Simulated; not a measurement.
# Two runs on ScIr

System: ScIr (P4mm, 2 atoms in the cell).
Method of the first run: DFT r2SCAN, scalar-relativistic, plane waves, PAW, no spin polarisation.

The structure derives from an entry of the Crystallography Open Database. Text and figures count atoms from 1; the logs count them from 0 in places.

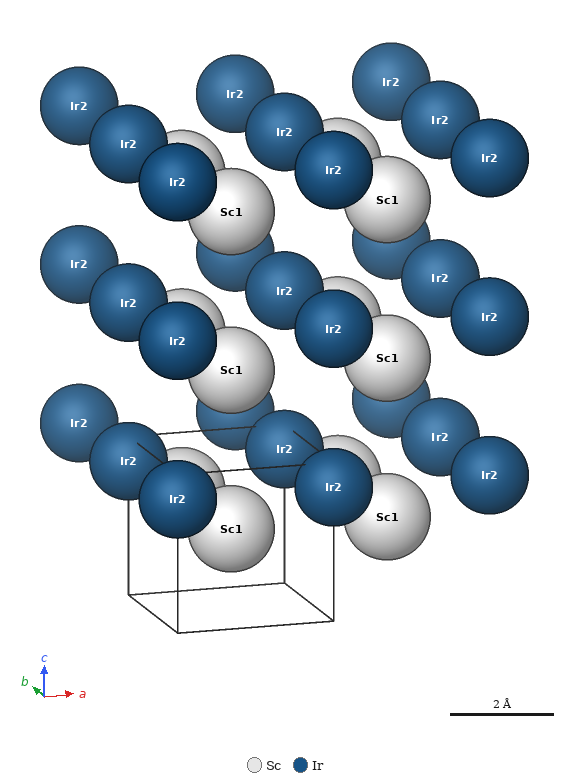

The input geometry (spheres-only view of the cell of the calculation, set on other vectors, repeated 2 × 2 × 3, seen slightly off an axis; atoms are numbered from 1 in the order of the input).

## Input file, the first run
```yaml
crystal:
  lattice:
    - [3.206, 0.0, 0.0]
    - [0.0, 3.206, 0.0]
    - [0.0, 0.0, 3.206]
  atoms:
    - { symbol: Sc, position: [0.5, 0.5, 0.5] }
    - { symbol: Ir, position: [-0.1559575795, 0.0, 0.0] }
basis:
  ecutwfc: 500
kpoints:
  mp_grid: { grid: [14, 14, 14] }
hamiltonian:
  xc: r2scan
scf:
  occupations: { method: gaussian, width: 0.15 }
output:
  forces: true
  stress: true
  eigenvalues: true
```

Launched with:
```bash
dft run input.yaml --threads 1 --pin off --max-ram 1228MiB --backend cpu --events-out ev --progress --plain --runs-dir out
```

Hardware: 1 thread of an Arm (aarch64) CPU, shared host.

## Output, shortened to warnings, some set-up lines, iterations and results (the first run)
```
Basis set: ecut = 500 eV, 847 PW (Γ), exchange–correlation on 96×96×96 points (64 copies of the dense FFT grid, shifted against one another)
Symmetry: 8 space group operations
k-points: 288 of 2744 (time reversal used)
Initial density: superposition of atomic densities (neutral atoms: chi_scale 0, normalization atom), corrected by the library's trained network
[...]
SCF iter   1: F=—  HF=-14090.746723 eV  |F-HF|=—  |Δ(HF+E_count)|=         —  Δρ=2.22e-2  dr2=2.65e-1  dr2_τ=8.32e-2  ethr=1.77e-3  ⟨swp⟩=3.9  Hψ=20649  notcnv=0
SCF iter   2: F=—  HF=-14090.780671 eV  |F-HF|=—  |Δ(HF+E_count)|=   3.39e-2  Δρ=6.36e-3  dr2=8.07e-3  dr2_τ=1.48e-2  ethr=9.46e-4  ⟨swp⟩=2.0  Hψ=8573  notcnv=0
SCF iter   3: F=—  HF=-14090.783224 eV  |F-HF|=—  |Δ(HF+E_count)|=   2.55e-3  Δρ=2.72e-3  dr2=9.04e-4  dr2_τ=2.05e-4  ethr=2.88e-5  ⟨swp⟩=3.0  Hψ=8914  notcnv=0
SCF iter   4: F=—  HF=-14090.784044 eV  |F-HF|=—  |Δ(HF+E_count)|=   8.20e-4  Δρ=1.29e-3  dr2=4.78e-4  dr2_τ=7.79e-5  ethr=3.23e-6  ⟨swp⟩=2.1  Hψ=7117  notcnv=0
SCF iter   5: F=—  HF=-14090.784086 eV  |F-HF|=—  |Δ(HF+E_count)|=   4.24e-5  Δρ=2.61e-4  dr2=8.47e-6  dr2_τ=1.67e-6  ethr=1.71e-6  ⟨swp⟩=2.0  Hψ=6874  notcnv=0
SCF iter   6: F=—  HF=-14090.784096 eV  |F-HF|=—  |Δ(HF+E_count)|=   9.91e-6  Δρ=6.26e-5  dr2=1.13e-6  dr2_τ=1.78e-7  ethr=3.03e-8  ⟨swp⟩=2.4  Hψ=8087  notcnv=0
SCF iter   7: F=-14090.784097 eV  HF=-14090.784097 eV  |F-HF|=3.40e-8  |Δ(HF+E_count)|=   4.83e-7  Δρ=1.24e-5  dr2=2.42e-8  dr2_τ=3.28e-9  ethr=3.57e-10  ⟨swp⟩=3.0  Hψ=20940  …
SCF 1 converged in 7 iterations: F = -14090.784097 eV  dr2 = 2.42e-8
SCF converged after 7 iterations
Free energy (F): -14090.784097 eV
Harris-Foulkes:  -14090.784097 eV  (|F-HF|=3.40e-8)
Internal energy: -14090.775791 eV  (E = F + TS)
E sigma→0 (E₀):  -14090.779944 eV
Entropy (-TS):   -0.008306 eV (-4.153 meV/atom)
Fermi energy:    17.896118 eV
--- Per-component energies (eV) ---
  E_band       = -300.745508
  E_kinetic    = 891.930135
  E_local      = -2102.229883  (includes V_loc(G=0)·N_el)
  E_nonlocal   = 157.718262
  E_hartree    = 781.860599
  E_xc         = -358.300284
  E_vxc        = -479.390494  (∫ρ·V_xc dr)
  E_paw        = -10214.963573  (= ΣΔE_a)
  E_vpaw       = -363.067414  (= ΣTr[D̂ρ^β])
  E_aug_tail   = -0.000016  (compensation charges beyond the density's cutoff)
  E_vtau       = 30.571411  (kinetic-family band-sum trace: ∫τ·v_τ [+ j·A + Jᵃ·Aᵃ] dr)
  E_ewald      = -3246.235645
  E_core_change = -0.555385  (= ΣΔE_core)
  E_smearing   = -0.008306  (= −TS)
  E_closure    = -0.000000  (closes the sum)
  Σ components = -14090.784097   (vs F -14090.784097, Δ=0.00e0)
--- Forces (eV/Å), atoms counted from 1 ---
  atom   1  Sc    -3.09195440    -0.00000000     0.00000000
  atom   2  Ir     3.09206351    -0.00000000     0.00000000
  max |Σ_I F_I| component: 1.09e-4 eV/Å
--- Stress (GPa, compression-positive) ---
        3.987882       0.000000       0.000000
        0.000000      18.303671       0.000000
        0.000000       0.000000      18.303671
  P = ⅓ Tr σ = 13.5317 GPa (135.317 kbar)
```

The second run used a changed input.

## The two runs side by side

```csv
quantity,the first run,the second run
outcome,converged,converged
free energy per atom (eV),−7045.3920,−7045.6881
"energy per atom, smearing taken to zero (eV)",−7045.3900,−7045.6861
gap on the mesh (eV),0.00,0.00
pressure (GPa),13.53,4.35
largest force (eV/Å),3.092,1.583
SCF iterations,7,7
irreducible k-points,288,288
plane waves at Γ,847,847
wall time (shared host),44 s,36 s
```

What was changed in the input?

The change (lines with − go, lines with + come):
```diff
-    - { symbol: Ir, position: [-0.1559575795, 0.0, 0.0] }
+    - { symbol: Ir, position: [-0.0779787898, 0.0, 0.0] }
```

With the same functional and potentials, the second run lies 296.0 meV per atom lower. The pressure goes from 13.53 to 4.35 GPa. The largest force goes from 3.092 to 1.583 eV/Å. The number of SCF iterations is the same.

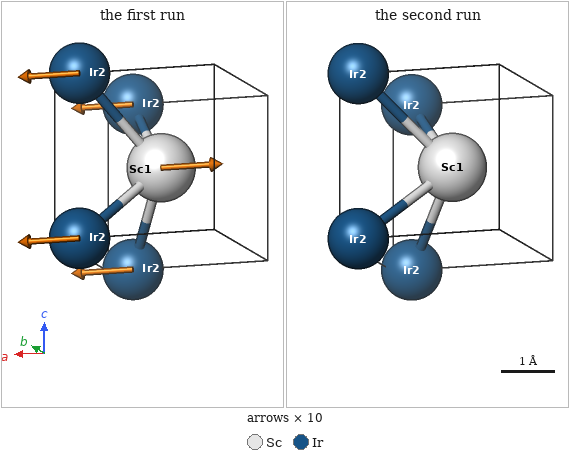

The two input geometries at one scale (ball-and-stick view of the cell of the calculation, seen at an oblique angle). The orange arrows on the first give the shifts of the atoms relative to the cell, magnified 10 times. The largest moves, 0.12 Å, are those of Sc1 and Ir2. By element the largest moves are Sc 0.12 Å, Ir 0.12 Å. The cell doesn't change. Among the contacts that change: Sc1–Ir2 3.092 → 2.928 Å.

## Output, shortened to warnings, some set-up lines, iterations and results (the second run)
```
Basis set: ecut = 500 eV, 847 PW (Γ), exchange–correlation on 96×96×96 points (64 copies of the dense FFT grid, shifted against one another)
Symmetry: 8 space group operations
k-points: 288 of 2744 (time reversal used)
Initial density: superposition of atomic densities (neutral atoms: chi_scale 0, normalization atom), corrected by the library's trained network
[...]
SCF iter   1: F=—  HF=-14091.332839 eV  |F-HF|=—  |Δ(HF+E_count)|=         —  Δρ=1.76e-2  dr2=1.57e-1  dr2_τ=6.45e-2  ethr=1.77e-3  ⟨swp⟩=3.9  Hψ=20688  notcnv=0
SCF iter   2: F=—  HF=-14091.374079 eV  |F-HF|=—  |Δ(HF+E_count)|=   4.12e-2  Δρ=5.97e-3  dr2=5.92e-3  dr2_τ=8.06e-3  ethr=5.62e-4  ⟨swp⟩=2.0  Hψ=8547  notcnv=0
SCF iter   3: F=—  HF=-14091.375578 eV  |F-HF|=—  |Δ(HF+E_count)|=   1.50e-3  Δρ=2.56e-3  dr2=6.61e-4  dr2_τ=2.11e-4  ethr=2.11e-5  ⟨swp⟩=2.5  Hψ=8413  notcnv=0
SCF iter   4: F=—  HF=-14091.376131 eV  |F-HF|=—  |Δ(HF+E_count)|=   5.52e-4  Δρ=1.37e-3  dr2=4.31e-4  dr2_τ=6.26e-5  ethr=2.36e-6  ⟨swp⟩=2.0  Hψ=6871  notcnv=0
SCF iter   5: F=—  HF=-14091.376171 eV  |F-HF|=—  |Δ(HF+E_count)|=   4.04e-5  Δρ=2.64e-4  dr2=6.85e-6  dr2_τ=1.25e-6  ethr=1.54e-6  ⟨swp⟩=2.3  Hψ=7284  notcnv=0
SCF iter   6: F=—  HF=-14091.376180 eV  |F-HF|=—  |Δ(HF+E_count)|=   9.55e-6  Δρ=4.59e-5  dr2=6.55e-7  dr2_τ=8.63e-8  ethr=2.45e-8  ⟨swp⟩=2.0  Hψ=7825  notcnv=0
SCF iter   7: F=-14091.376181 eV  HF=-14091.376181 eV  |F-HF|=1.21e-8  |Δ(HF+E_count)|=   9.69e-8  Δρ=1.11e-5  dr2=1.66e-8  dr2_τ=2.40e-9  ethr=3.57e-10  ⟨swp⟩=5.1  Hψ=22384  …
SCF 1 converged in 7 iterations: F = -14091.376181 eV  dr2 = 1.66e-8
SCF converged after 7 iterations
Free energy (F): -14091.376181 eV
Harris-Foulkes:  -14091.376181 eV  (|F-HF|=1.21e-8)
Internal energy: -14091.368242 eV  (E = F + TS)
E sigma→0 (E₀):  -14091.372211 eV
Entropy (-TS):   -0.007938 eV (-3.969 meV/atom)
Fermi energy:    18.076327 eV
--- Per-component energies (eV) ---
  E_band       = -301.410752
  E_kinetic    = 888.525541
  E_local      = -2039.794084  (includes V_loc(G=0)·N_el)
  E_nonlocal   = 155.861238
  E_hartree    = 751.802429
  E_xc         = -357.694182
  E_vxc        = -478.393714  (∫ρ·V_xc dr)
  E_paw        = -10214.024462  (= ΣΔE_a)
  E_vpaw       = -361.659899  (= ΣTr[D̂ρ^β])
  E_aug_tail   = -0.000005  (compensation charges beyond the density's cutoff)
  E_vtau       = 30.444232  (kinetic-family band-sum trace: ∫τ·v_τ [+ j·A + Jᵃ·Aᵃ] dr)
  E_ewald      = -3275.489331
  E_core_change = -0.555385  (= ΣΔE_core)
  E_smearing   = -0.007938  (= −TS)
  E_closure    = -0.000000  (closes the sum)
  Σ components = -14091.376181   (vs F -14091.376181, Δ=0.00e0)
--- Forces (eV/Å), atoms counted from 1 ---
  atom   1  Sc    -1.58284573    -0.00000000     0.00000000
  atom   2  Ir     1.58282753    -0.00000000     0.00000000
  max |Σ_I F_I| component: 1.82e-5 eV/Å
--- Stress (GPa, compression-positive) ---
        2.050363       0.000000       0.000000
        0.000000       5.498085       0.000000
        0.000000       0.000000       5.498085
  P = ⅓ Tr σ = 4.3488 GPa (43.488 kbar)
```

For both runs: Spin–orbit coupling is left out, which matters for Ir.
